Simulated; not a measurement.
Single-point calculation, with input and output: ZrS2

System: ZrS2 (P-3m1, 3 atoms in the cell).
Method: DFT, PBEsol, plane waves, PAW, no spin polarisation.

The structure derives from a Materials Project entry. Some settings of this run were made unusual or wrong on purpose. The geometry comes from this level: r2scan-rvv10. Figures and captions count atoms from 1; the log counts them from 0 in places.

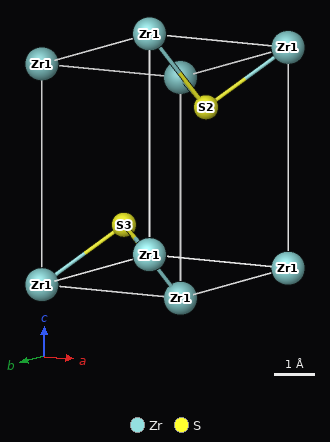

Fig. 1: The structure (ball-and-stick view of the cell of the calculation, seen at an oblique angle; atoms are numbered from 1 in the order of the input). Near neighbours in the crystal (not all of them lie inside the picture): Zr has 6 S at 2.57 Å; S has 3 Zr at 2.57 Å.

**Outcome**

- outcome: converged
- space group (tolerance 0.01 Å): P-3m1 (164)
- electrons treated: 24
- free energy: −5902.8829 eV
- Fermi energy: 7.249 eV
- band gap: 0.82 eV
- pressure: −2.83 GPa
- largest force (length of the vector): 0.174 eV/Å
- hardware: 4 threads of Arm Neoverse V1, 24 GiB of memory available, shared host
- wall time: 0.66 s (CPU time 2 s)
- peak memory: 0.35 GiB

Some settings of this run were drawn to be unusual or wrong. It converged; results that depend on the unusual settings are not reference values.

**Input**
```yaml
crystal:
  lattice:
    - [3.6743619272, 0.0, 0.0]
    - [-1.8371809636, 3.1820907716, 0.0]
    - [0.0, 0.0, 5.8571358081]
  atoms:
    - { symbol: Zr, position: [0.0, 0.0, 0.0] }
    - { symbol: S, position: [0.6666666667, 0.3333333333, 0.7537648223] }
    - { symbol: S, position: [0.3333333333, 0.6666666667, 0.2462351777] }
kpoints:
  mp_grid: { grid: [6, 6, 4] }
hamiltonian:
  xc: pbesol
scf:
  occupations: { method: methfessel_paxton, width: 1.5 }
  n_extra_bands: 4
output:
  forces: true
  stress: true
  eigenvalues: true
```

Command:
```bash
dft run input.yaml --threads 4 --pin off --max-ram 5529MiB --backend cpu --events-out ev --progress --plain --runs-dir out
```

**What the program printed**
```
scf.n_extra_bands = 4 over 12 filled bands (N_el = 24.0): the run solves 16 bands
Engine: dft, aarch64-unknown-linux-gnu
Pseudopotentials: kind: paw
Pseudopotential: Zr, paw, valence charge 12, recommended cutoff 420 eV (normal), Zr.paw
Pseudopotential: S, paw, valence charge 6, recommended cutoff 420 eV (normal), S.paw
Functional definition: PBEsol
  exchange = pbesol_x
  correlation = pbesol_c
Crystal: 3 atoms, lattice volume = 68.483 Å³
Basis set: ecut = 420 eV, 1339 PW (Γ), exchange–correlation on 50×50×80 points (8 copies of the dense FFT grid, shifted against one another)
Bands: 16, of which v1, the nominal top of the filled ones, is band 12 counted from 1 (11 counted from 0)
Symmetry: 12 space group operations
Space group: P-3m1 (ITA 164), of the structure as read, at distance tolerance 4.1e-5 Å
k-points: 24 of 144
Non-local potential: Zr, projectors of the file, l = 0: 3, l = 1: 2, l = 2: 2, l = 3: 2
Non-local potential: S, projectors of the file, l = 0: 2, l = 1: 2, l = 2: 2
PAW form: soft (Blöchl's): semilocal exchange-correlation on the pseudo side does not see the compensation charge
PAW frozen core: Zr, regenerated for the run's functional, and the local potential with it (the file was generated under x = pbe(κ = 0.804, μ = 0.2195149727645171), c = pbe(β = 0.06672455060314922))
PAW frozen core: S, regenerated for the run's functional, and the local potential with it (the file was generated under x = pbe(κ = 0.804, μ = 0.2195149727645171), c = pbe(β = 0.06672455060314922))
PAW one-centre angular grid: Zr, 590 points (default); XC on 64 Gauss nodes
PAW one-centre angular grid: S, 110 points (default); XC on 64 Gauss nodes
Initial density: superposition of atomic densities (neutral atoms: chi_scale 0, normalization atom), corrected by the library's trained network
Initial wavefunctions: pseudopotential atomic-orbital guess
Functional: x = pbesol(κ = 0.804, μ = 0.12345679012345678), c = pbesol(β = 0.046)
SCF iter   1: F=—  HF=-5902.892027 eV  |F-HF|=—  |Δ(HF+E_count)|=         —  Δρ=5.78e-3  dr2=4.60e-2  ethr=1.77e-3  ⟨swp⟩=4.9  Hψ=1915  notcnv=0
preconditioner: auto → LDOS  [metal: Δε(μ)=0.733 eV  Ē_g=7.693 eV  σ=1.500 eV  W_gap=0.40  n_scr=22 (ndim 8)  ℏωp=17.9 eV  f_vac=0.015  D(μ)=0.69/eV (n_scr^D=2)  β→1.0]
SCF iter   2: F=—  HF=-5902.893625 eV  |F-HF|=—  |Δ(HF+E_count)|=   1.60e-3  S|Δr|=    0.00e0  Δρ=5.22e-3  dr2=5.47e-2  ethr=1.92e-4  ⟨swp⟩=2.0  Hψ=743  notcnv=0
SCF iter   3: F=—  HF=-5902.883198 eV  |F-HF|=—  |Δ(HF+E_count)|=   1.04e-2  S|Δr|=    0.00e0  Δρ=9.06e-4  dr2=1.74e-3  ethr=1.92e-4  ⟨swp⟩=2.0  Hψ=526  notcnv=0
SCF iter   4: F=—  HF=-5902.882901 eV  |F-HF|=—  |Δ(HF+E_count)|=   2.97e-4  S|Δr|=    0.00e0  Δρ=1.94e-4  dr2=2.94e-5  ethr=7.25e-6  ⟨swp⟩=2.0  Hψ=529  notcnv=0
SCF iter   5: F=—  HF=-5902.882925 eV  |F-HF|=—  |Δ(HF+E_count)|=   2.46e-5  S|Δr|=    0.00e0  Δρ=3.28e-5  dr2=5.97e-7  ethr=1.23e-7  ⟨swp⟩=2.0  Hψ=589  notcnv=0
SCF iter   6: F=-5902.882925 eV  HF=-5902.882925 eV  |F-HF|=1.73e-8  |Δ(HF+E_count)|=   1.98e-7  S|Δr|=    0.00e0  Δρ=6.77e-6  dr2=1.35e-8  ethr=4.17e-10  ⟨swp⟩=6.1  Hψ=1740  notcnv=0
SCF 1 converged in 6 iterations: F = -5902.882925 eV  dr2 = 1.35e-8
  greatest PAW one-centre occupation: 0.996 electrons in one spin orbital (limit 2), on the Zr atom at site 0 (counted from 0), in its partial waves of l = 0
```

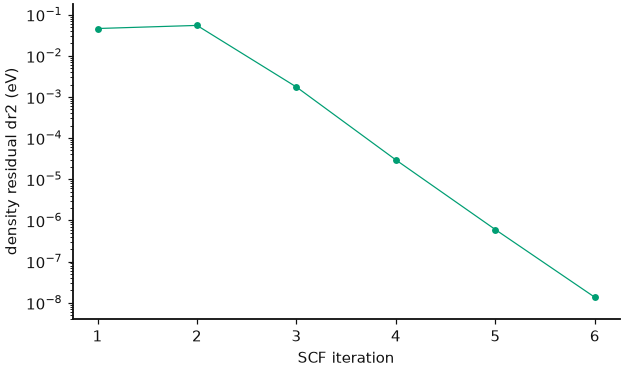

Fig. 2: Convergence of the self-consistent field: density residual dr2 against the SCF iteration. The residual falls almost steadily, with no more than small rises.

```
SCF converged after 6 iterations
Stability not checked: this state was not tested for a lower state beside it, because cold or Methfessel-Paxton smearing, or corrected tetrahedra, fill the levels in a way that the test cannot read (fill_not_monotonic; see scf.lower_state_search)
Free energy (F): -5902.882925 eV
Harris-Foulkes:  -5902.882925 eV  (|F-HF|=1.73e-8)
Internal energy: -5903.498022 eV  (E = F + TS)
E sigma→0 (E₀):  -5903.036700 eV
Entropy (-TS):   0.615097 eV (205.032 meV/atom)
Fermi energy:    7.248659 eV
Step filling:    the computed levels leave a gap of 0.8214 eV = 0.5 smearing widths at the electron count; against every level under it full and every level over it empty, smearing changes F+E_penalty+E_count by +250.702 meV and its σ→0 estimate by +96.928 meV
--- Per-component energies (eV) ---
  E_band       = -168.805433
  E_kinetic    = 544.823029
  E_local      = -1300.418575  (includes V_loc(G=0)·N_el)
  E_nonlocal   = 136.477644
  E_hartree    = 453.093514
  E_xc         = -353.030619
  E_vxc        = -365.421600  (∫ρ·V_xc dr)
  E_paw        = -4067.606443  (= ΣΔE_a)
  E_vpaw       = -90.455075  (= ΣTr[D̂ρ^β])
  E_aug_tail   = 0.000026  (compensation charges beyond the density's cutoff)
  E_ewald      = -1317.126217
  E_core_change = 0.289619  (= ΣΔE_core)
  E_smearing   = 0.615097  (= −TS)
  E_closure    = 0.000000  (closes the sum)
  Σ components = -5902.882925   (vs F -5902.882925, Δ=0.00e0)
--- Forces (eV/Å), atoms counted from 1 ---
  atom   1  Zr     0.00000000     0.00000000     0.00000000
  atom   2  S      0.00000000     0.00000000     0.17436680
  atom   3  S      0.00000000    -0.00000000    -0.17436680
  max |Σ_I F_I| component: 5.55e-17 eV/Å
--- Stress (GPa, compression-positive) ---
       -3.530797       0.000000       0.000000
        0.000000      -3.530797       0.000000
        0.000000       0.000000      -1.413595
  P = ⅓ Tr σ = -2.8251 GPa (-28.251 kbar)
--- Band table (eV; the first three rows and the last of 24) ---
  k-point 0: bands = ["-41.9899", "-20.0752", "-19.9358", "-19.9358", "-5.7917", "-4.2634", "2.4470", "4.0803", "4.0803", "6.8211", "6.8211", "6.9692", "8.4161", "8.4161", "9.2307", "11.8031"]
  k-point 1: bands = ["-41.9899", "-20.0756", "-19.9358", "-19.9358", "-5.6759", "-4.4522", "2.8883", "4.1009", "4.1009", "6.0918", "6.7465", "6.7465", "8.3967", "8.3967", "9.4663", "12.0011"]
  k-point 2: bands = ["-41.9899", "-20.0759", "-19.9358", "-19.9358", "-5.5164", "-4.6810", "3.5864", "4.1223", "4.1223", "5.0966", "6.6740", "6.6740", "8.3768", "8.3768", "9.5726", "12.2152"]
  k-point 23: bands = ["-41.9686", "-20.1167", "-20.1167", "-20.0101", "-4.4729", "-4.4729", "3.3592", "3.3592", "3.8286", "4.8882", "5.1258", "5.1258", "9.1542", "9.7317", "9.7317", "12.4744"]
```
